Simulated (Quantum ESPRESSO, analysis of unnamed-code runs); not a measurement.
# BN (P6_3/mmc): cell and dielectric tensors by ph.x

Aim: the relaxed cell of BN (P6_3/mmc) and its electronic and static dielectric tensors, which screen a charged defect from its periodic copies.

Calculated with Quantum ESPRESSO 7.5; Quantum ESPRESSO plane-wave DFT, PBEsol, GBRV 1.5 PBEsol potentials.

## (1) Starting point

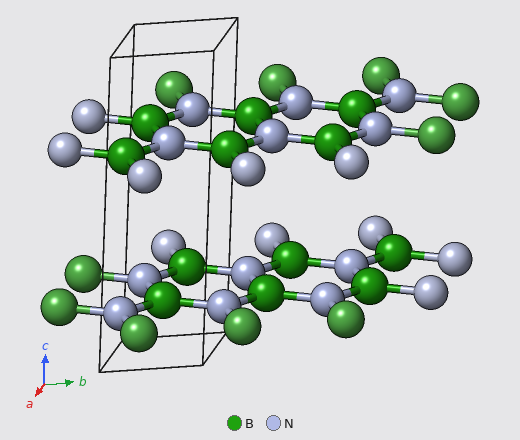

The starting structure, seen slightly off an axis (boron green, nitrogen light blue). 2×3×1 cells are drawn. Some periodic images of atoms are drawn too.

## (2) Relaxing cell and atoms

Linear response needs a structure at rest, so cell and atoms are relaxed first, and a last SCF run takes the basis of the final cell.

The input, pw.in:

```
&CONTROL
  calculation = 'vc-relax'
  prefix = 'pwscf'
  outdir = './tmp'
  pseudo_dir = './pseudo'
  tprnfor = .true.
  tstress = .true.
  disk_io = 'low'
  nstep = 70
  forc_conv_thr = 0.00019
  etot_conv_thr = 0.0001
/
&SYSTEM
  ibrav = 0
  A = 2.5124282
  nat = 4
  ntyp = 2
  ecutwfc = 40
  ecutrho = 324
  nbnd = 12
  occupations = 'fixed'
/
&ELECTRONS
  conv_thr = 4d-09
  electron_maxstep = 100
  mixing_beta = 0.5
/
&IONS
  ion_dynamics = 'bfgs'
/
&CELL
  press_conv_thr = 0.3
/
ATOMIC_SPECIES
B     10.8100 b_pbesol_v1.4.uspp.F.UPF
N     14.0070 n_pbesol_v1.2.uspp.F.UPF
CELL_PARAMETERS alat
   1.0000000000    0.0000000000    0.0000000000
  -0.5000000000    0.8660254251    0.0000000000
   0.0000000000    0.0000000000    3.0676558240
ATOMIC_POSITIONS alat
B     -0.0000000050    0.5773502863    0.7669139560
B      0.5000000050    0.2886751388    2.3007418680
N     -0.0000000050    0.5773502863    2.3007418680
N      0.5000000050    0.2886751388    0.7669139560
K_POINTS automatic
12 12 4 0 0 0
```

Launch:

```
> OMP_NUM_THREADS=1 mpirun -n 4 pw.x -nk 4 -in pw.in > pw.out
```

What it wrote:

```text
[shortened: banners, details of potentials and solvers, and blank lines are left out]
     Message from routine setup:
     using ibrav=0 with symmetry is DISCOURAGED, use correct ibrav instead
     K-points division:     npool     =       4
     G-vector sticks info
     bravais-lattice index     =            0
     lattice parameter (alat)  =       4.7478  a.u.
     unit-cell volume          =     284.3249 (a.u.)^3
     number of atoms/cell      =            4
     number of atomic types    =            2
     number of electrons       =        16.00
     number of Kohn-Sham states=           12
     kinetic-energy cutoff     =      40.0000  Ry
     charge density cutoff     =     324.0000  Ry
     scf convergence threshold =      4.0E-09
     mixing beta               =       0.5000
     number of iterations used =            8  plain     mixing
     energy convergence thresh.=      1.0E-04
     force convergence thresh. =      1.9E-04
     press convergence thresh. =      3.0E-01
     Exchange-correlation= SLA  PW   PSX  PSC
                           (   1   4  10   8   0   0   0)
     nstep                     =           70
     crystal axes: (cart. coord. in units of alat)
               a(1) = (   1.000000   0.000000   0.000000 )
               a(2) = (  -0.500000   0.866025   0.000000 )
               a(3) = (   0.000000   0.000000   3.067656 )
     PseudoPot. # 1 for B  read from file:
     b_pbesol_v1.4.uspp.F.UPF
     Pseudo is Ultrasoft + core correction, Zval =  3.0
     PseudoPot. # 2 for N  read from file:
     n_pbesol_v1.2.uspp.F.UPF
     Pseudo is Ultrasoft + core correction, Zval =  5.0
     atomic species   valence    mass     pseudopotential
     B                 3.00    10.81000     B ( 1.00)
     N                 5.00    14.00700     N ( 1.00)
     24 Sym. Ops., with inversion, found (12 have fractional translation)
     site n.     atom                  positions (alat units)
         1        B      tau(   1) = (  -0.0000000   0.5773503   0.7669140  )
         2        B      tau(   2) = (   0.5000000   0.2886751   2.3007419  )
[...]
number of k points=    57
                       cart. coord. in units 2pi/alat
        k(    1) = (   0.0000000   0.0000000   0.0000000), wk =   0.0034722
        k(    2) = (   0.0000000   0.0000000   0.0814955), wk =   0.0069444
[...]
Dense  grid:    28025 G-vectors     FFT dimensions: (  27,  27,  90)
     Smooth grid:     9767 G-vectors     FFT dimensions: (  20,  20,  60)
     starting charge      15.9994, renormalised to      16.0000
     Self-consistent Calculation
     iteration #  1     ecut=    40.00 Ry     beta= 0.50
     total energy              =     -53.11640829 Ry
     estimated scf accuracy    <       0.76745664 Ry
     iteration #  2     ecut=    40.00 Ry     beta= 0.50
[...]
total energy              =     -53.28731513 Ry
     estimated scf accuracy    <       0.00000041 Ry
     iteration #  8     ecut=    40.00 Ry     beta= 0.50
[...]
k = 0.0000 0.0000 0.0000 (  1241 PWs)   bands (ev):
   -14.4407 -14.3524  -2.5528  -1.5624   1.8333   1.8333   1.8408   1.8408
     7.6341  11.6337  14.0871  14.6499
          k = 0.0000 0.0000 0.0815 (  1223 PWs)   bands (ev):
   -14.4280 -14.3656  -2.4251  -1.7287   1.8344   1.8344   1.8397   1.8397
     8.0825  10.7382  14.6230  14.6482
     [... the bands of further k-points are left out ...]
     highest occupied, lowest unoccupied level (ev):     3.1601    7.5668
!    total energy              =     -53.28731521 Ry
     estimated scf accuracy    <          3.8E-09 Ry
[...]
convergence has been achieved in   8 iterations
     Forces acting on atoms (cartesian axes, Ry/au):
     atom    1 type  1   force =     0.00000000    0.00000000   -0.00000000
     atom    2 type  1   force =    -0.00000000   -0.00000000   -0.00000000
[...]
Total force =     0.000000     Total SCF correction =     0.000000
          total   stress  (Ry/bohr**3)                   (kbar)     P=      -18.54
  -0.00017556  -0.00000000   0.00000000          -25.83       -0.00        0.00
  -0.00000000  -0.00017556   0.00000000           -0.00      -25.83        0.00
[...]
number of scf cycles    =   1
     number of bfgs steps    =   0
     enthalpy           new  =     -53.2873152125 Ry
     new trust radius        =       0.0148016492 bohr
[...]
new unit-cell volume =    281.64480 a.u.^3 (    41.73545 Ang^3 )
[...]
CELL_PARAMETERS (alat=  4.74780121)
   0.995610928  -0.000000000   0.000000000
  -0.497805464   0.862224378   0.000000000
[...]
ATOMIC_POSITIONS (alat)
B               -0.0000000050        0.5748162546        0.7663977431
B                0.4978054691        0.2874081230        2.2991932293
[...]
Self-consistent Calculation
     iteration #  1     ecut=    40.00 Ry     beta= 0.50
     total energy              =     -53.28740183 Ry
     estimated scf accuracy    <       0.00008754 Ry
     iteration #  2     ecut=    40.00 Ry     beta= 0.50
[...]
[... 90 further cycles ...]
[...]
total energy              =     -53.28778581 Ry
     estimated scf accuracy    <          7.3E-11 Ry
     iteration # 12     ecut=    40.00 Ry     beta= 0.50
     End of self-consistent calculation
          k = 0.0000 0.0000 0.0000 (  1119 PWs)   bands (ev):
   -13.6173 -13.4211  -1.9750  -0.3242   2.7630   2.7630   2.7840   2.7840
     8.8469  13.5903  15.5897  15.6684
          k =-0.0000-0.0000 0.0895 (  1113 PWs)   bands (ev):
   -13.5896 -13.4510  -1.7707  -0.6160   2.7661   2.7661   2.7810   2.7810
     9.4492  12.6627  15.6013  15.6015
     [... the bands of further k-points are left out ...]
     highest occupied, lowest unoccupied level (ev):     4.0757    8.3442
!    total energy              =     -53.28778581 Ry
     estimated scf accuracy    <          6.8E-12 Ry
     The total energy is the sum of the following terms:
     one-electron contribution =     -20.38384846 Ry
     hartree contribution      =      18.09761627 Ry
     xc contribution           =     -16.75019535 Ry
     ewald contribution        =     -34.25135827 Ry
     convergence has been achieved in  12 iterations
     Forces acting on atoms (cartesian axes, Ry/au):
     atom    1 type  1   force =     0.00000000    0.00000000    0.00000000
     atom    2 type  1   force =    -0.00000000   -0.00000000   -0.00000000
[...]
Total force =     0.000000     Total SCF correction =     0.000000
          total   stress  (Ry/bohr**3)                   (kbar)     P=       -0.24
  -0.00000170  -0.00000000   0.00000000           -0.25       -0.00        0.00
  -0.00000000  -0.00000170   0.00000000           -0.00       -0.25        0.00
[...]
JOB DONE.
```

The job ended after 36 s (4 MPI ranks of Arm Neoverse V1, shared host; peak memory 0.26 GiB).

The volume goes from 42.13 to 38.18 Å³, a change of -9.4 %.

## (3) Response to a field and to displacements

After an SCF run on the relaxed cell, ph.x solves the response to a uniform field (electronic tensor, Born charges) and to each displacement at the zone centre; dynmat.x imposes the sum rule and adds the polar modes' share, which gives the static tensor.

The input, pw.in:

```
&CONTROL
  calculation = 'scf'
  prefix = 'pwscf'
  outdir = './tmp'
  pseudo_dir = './pseudo'
  tprnfor = .true.
  disk_io = 'low'
/
&SYSTEM
  ibrav = 0
  A = 2.50574197
  nat = 4
  ntyp = 2
  ecutwfc = 40
  ecutrho = 324
  nbnd = 12
  occupations = 'fixed'
/
&ELECTRONS
  conv_thr = 4d-09
  electron_maxstep = 100
  mixing_beta = 0.5
/
ATOMIC_SPECIES
B     10.8100 b_pbesol_v1.4.uspp.F.UPF
N     14.0070 n_pbesol_v1.2.uspp.F.UPF
CELL_PARAMETERS alat
   1.0000000011    0.0000000000    0.0000000000
  -0.5000000005    0.8660254262    0.0000000000
   0.0000000000    0.0000000000    2.8020604522
ATOMIC_POSITIONS alat
B     -0.0000000050    0.5773502870    0.7005151130
B      0.5000000055    0.2886751392    2.1015453391
N     -0.0000000050    0.5773502870    2.1015453391
N      0.5000000055    0.2886751392    0.7005151130
K_POINTS automatic
10 10 4 0 0 0
```

The input, ph.in:

```
dielectric tensors
&INPUTPH
  prefix = 'pwscf'
  outdir = './tmp'
  tr2_ph = 1d-15
  epsil = .true.
  trans = .true.
  fildyn = 'dyn'
  alpha_mix(1) = 0.5
/
0.0 0.0 0.0
```

The input, dynmat.in:

```
&INPUT
  fildyn = 'dyn'
  asr = 'crystal'
  lperm = .true.
/
```

Launch:

```
> OMP_NUM_THREADS=1 mpirun -n 4 pw.x -nk 4 -in pw.in > pw.out
> OMP_NUM_THREADS=1 mpirun -n 4 ph.x -nk 4 -in ph.in > ph.out
> OMP_NUM_THREADS=1 dynmat.x -in dynmat.in > dynmat.out
```

What it wrote:

```text
[shortened: banners, details of potentials and solvers, and blank lines are left out]
[banner, memory and clock lines left out]
     ./tmp/pwscf.save/
     IMPORTANT: XC functional enforced from input :
     Exchange-correlation= PBESOL
                           (   1   4  10   8   0   0   0)
     Any further DFT definition will be discarded
     Please, verify this is what you really want
     G-vector sticks info
     Number and degeneracy of irreps per q-point
       N         xq(1)         xq(2)         xq(3)   N irreps
       1   0.000000000   0.000000000   0.000000000       8
        1   1   2   2   1   1   2   2
     Calculation of q =    0.0000000   0.0000000   0.0000000
     dielectric tensors
     bravais-lattice index     =            0
     lattice parameter (alat)  =       4.7352  a.u.
     unit-cell volume          =     257.6403 (a.u.)^3
     number of atoms/cell      =            4
     number of atomic types    =            2
     kinetic-energy cut-off    =      40.0000  Ry
     charge density cut-off    =     324.0000  Ry
     convergence threshold     =      1.0E-15
     beta                      =       0.5000
     number of iterations used =            4
     Exchange-correlation= PBESOL
                           (   1   4  10   8   0   0   0)
     crystal axes: (cart. coord. in units of alat)
               a(1) = (  1.0000  0.0000  0.0000 )
               a(2) = ( -0.5000  0.8660  0.0000 )
               a(3) = (  0.0000  0.0000  2.8021 )
     Atoms inside the unit cell:
     site n.  atom      mass           positions (alat units)
        1  B      10.8100   tau(    1) = (   -0.00000    0.57735    0.70052  )
        2  B      10.8100   tau(    2) = (    0.50000    0.28868    2.10155  )
        3  N      14.0070   tau(    3) = (   -0.00000    0.57735    2.10155  )
        4  N      14.0070   tau(    4) = (    0.50000    0.28868    0.70052  )
     Computing dynamical matrix for
                    q = (   0.0000000   0.0000000   0.0000000 )
     25 Sym.Ops. (with q -> -q+G )
     G cutoff =  184.0160  (  25451 G-vectors)     FFT grid: ( 27, 27, 80)
     G cutoff =   90.8721  (   8909 G-vectors)  smooth grid: ( 20, 20, 54)
     number of k points=    42
                       cart. coord. in units 2pi/alat
        k(    1) = (   0.0000000   0.0000000   0.0000000), wk =   0.0050000
[... left out ...]
     PseudoPot. # 1 for B  read from file:
     b_pbesol_v1.4.uspp.F.UPF
     Pseudo is Ultrasoft + core correction, Zval =  3.0
     PseudoPot. # 2 for N  read from file:
     n_pbesol_v1.2.uspp.F.UPF
     Pseudo is Ultrasoft + core correction, Zval =  5.0
     Mode symmetry, D_6h(6/mmm) point group:
     Electric field:
     Dielectric constant
     Born effective charges as d Force / d E
     Atomic displacements:
     There are    8 irreducible representations
     Representation     1      1 modes -  To be done
     Representation     2      1 modes -  To be done
     Representation     3      2 modes -  To be done
     Representation     4      2 modes -  To be done
     Representation     5      1 modes -  To be done
     Representation     6      1 modes -  To be done
     Representation     7      2 modes -  To be done
[... left out ...]
      Ex  (        2.71009        0.00000        0.00000 )
      Ey  (        0.00000        2.71009        0.00000 )
      Ez  (        0.00000       -0.00000        0.65393 )
           atom    2  B     Mean Z*:        2.02470
      Ex  (        2.71009        0.00000        0.00000 )
      Ey  (        0.00000        2.71009       -0.00000 )
      Ez  (        0.00000        0.00000        0.65393 )
           atom    3  N     Mean Z*:       -2.02123
      Ex  (       -2.70680        0.00000       -0.00000 )
      Ey  (        0.00000       -2.70680        0.00000 )
      Ez  (        0.00000        0.00000       -0.65007 )
           atom    4  N     Mean Z*:       -2.02123
      Ex  (       -2.70680        0.00000       -0.00000 )
      Ey  (        0.00000       -2.70680        0.00000 )
      Ez  (       -0.00000       -0.00000       -0.65007 )
          Effective charges Sum: Mean:        0.00695
              0.00657        0.00000       -0.00000
[... left out ...]
          Effective charges (d Force / dE) in cartesian axis with asr applied:
           atom    1  B     Mean Z*:        2.02296
      E*x (        2.70845       -0.00000        0.00000 )
      E*y (       -0.00000        2.70845       -0.00000 )
      E*z (        0.00000       -0.00000        0.65200 )
           atom    2  B     Mean Z*:        2.02296
      E*x (        2.70845       -0.00000        0.00000 )
      E*y (       -0.00000        2.70845       -0.00000 )
      E*z (        0.00000        0.00000        0.65200 )
           atom    3  N     Mean Z*:       -2.02296
      E*x (       -2.70845        0.00000       -0.00000 )
      E*y (        0.00000       -2.70845        0.00000 )
      E*z (        0.00000        0.00000       -0.65200 )
           atom    4  N     Mean Z*:       -2.02296
      E*x (       -2.70845        0.00000       -0.00000 )
      E*y (        0.00000       -2.70845        0.00000 )
      E*z (       -0.00000       -0.00000       -0.65200 )
     Representation #   1 mode #   1
     Self-consistent Calculation
[... left out ...]
     Self-consistent Calculation
[... left out ...]
     Self-consistent Calculation
[... left out ...]
          Dielectric constant in cartesian axis
          (       4.611714396      -0.000000000       0.000000000 )
          (      -0.000000000       4.611714217      -0.000000000 )
          (       0.000000000      -0.000000000       2.503392098 )
[... left out ...]
     freq (    1) =      -0.800436 [THz] =     -26.699679 [cm-1]
     freq (    2) =      -0.424370 [THz] =     -14.155466 [cm-1]
     freq (    3) =      -0.424370 [THz] =     -14.155465 [cm-1]
     freq (    4) =       0.943364 [THz] =      31.467244 [cm-1]
     freq (    5) =       0.943364 [THz] =      31.467245 [cm-1]
     freq (    6) =       1.797614 [THz] =      59.961955 [cm-1]
     freq (    7) =      22.624639 [THz] =     754.676723 [cm-1]
     freq (    8) =      23.830303 [THz] =     794.893349 [cm-1]
     freq (    9) =      40.900911 [THz] =    1364.307521 [cm-1]
     freq (   10) =      40.900912 [THz] =    1364.307555 [cm-1]
     freq (   11) =      40.905286 [THz] =    1364.453462 [cm-1]
     freq (   12) =      40.905287 [THz] =    1364.453495 [cm-1]
[... left out ...]
     freq (   1-   1) =        -26.7  [cm-1]   --> A_2u            I
     freq (   2-   3) =        -14.2  [cm-1]   --> E_1u            I
     freq (   4-   5) =         31.5  [cm-1]   --> E_2g            R
     freq (   6-   6) =         60.0  [cm-1]   --> B_1g
     freq (   7-   7) =        754.7  [cm-1]   --> A_2u            I
     freq (   8-   8) =        794.9  [cm-1]   --> B_1g
     freq (   9-  10) =       1364.3  [cm-1]   --> E_2g            R
     freq (  11-  12) =       1364.5  [cm-1]   --> E_1u            I
```

Run time: 51 s. Hardware: 4 MPI ranks; peak memory 0.3 GiB.

dynmat.x ends with

```
# mode   [cm-1]    [THz]      IR
    1     -0.00   -0.0000    0.0000
    2      0.00    0.0000    0.0000
    3      0.00    0.0000    0.0000
    4     31.47    0.9434    0.0000
    5     31.47    0.9434    0.0000
    6     59.96    1.7976    0.0000
    7    754.81   22.6287    3.2149
    8    794.89   23.8303    0.0000
    9   1364.31   40.9009    0.0000
   10   1364.31   40.9009    0.0000
   11   1364.48   40.9061   55.4775
   12   1364.48   40.9061   55.4775

Electronic dielectric permittivity tensor (relative, adimensional)
         4.611714   -0.000000    0.000000
        -0.000000    4.611714   -0.000000
         0.000000   -0.000000    2.503392

 ... with zone-center polar mode contributions
         6.276347   -0.000000    0.000000
        -0.000000    6.276347   -0.000000
         0.000000   -0.000000    2.818621
```

Electronic dielectric tensor:

```
4.61 0.00 0.00
0.00 4.61 0.00
0.00 0.00 2.50
```

Static dielectric tensor:

```
6.28 0.00 0.00
0.00 6.28 0.00
0.00 0.00 2.82
```

Optical modes at the zone centre without the long-range field (cm⁻¹): 31, 31, 60, 755, 795, 1364, 1364, 1364, 1364.

## (4) What came out

```
electronic dielectric constant, mean              : 3.91
static dielectric constant, mean                  : 5.12
lowest optical mode                               : 31 cm⁻¹
highest optical mode without the long-range field : 1364 cm⁻¹
```

In words: The electrons alone screen by 3.91 on average and the ions raise this to 5.12, so the ions give 24 % of the static constant. The static tensor is anisotropic, from 2.82 to 6.28. All optical modes are real, so the cell is stable against zone-centre distortions; other wavevectors weren't tested. Before the sum rule the lowest modes stood at -27 cm⁻¹, a measure of the numerical error of soft modes. A semilocal functional tends to give too large an electronic constant, the mesh wasn't converged for it, and all is harmonic and at 0 K.

[Logs are printed without paths, hosts, clocks, repeated set-up lines and the standing remarks that a program may print on its own settings, such as how far it seeks lower states.]

[Hosts, paths, dates, database ids (printed as entryN), source tags and the programs' standing remarks are cut or masked in the printed files.]
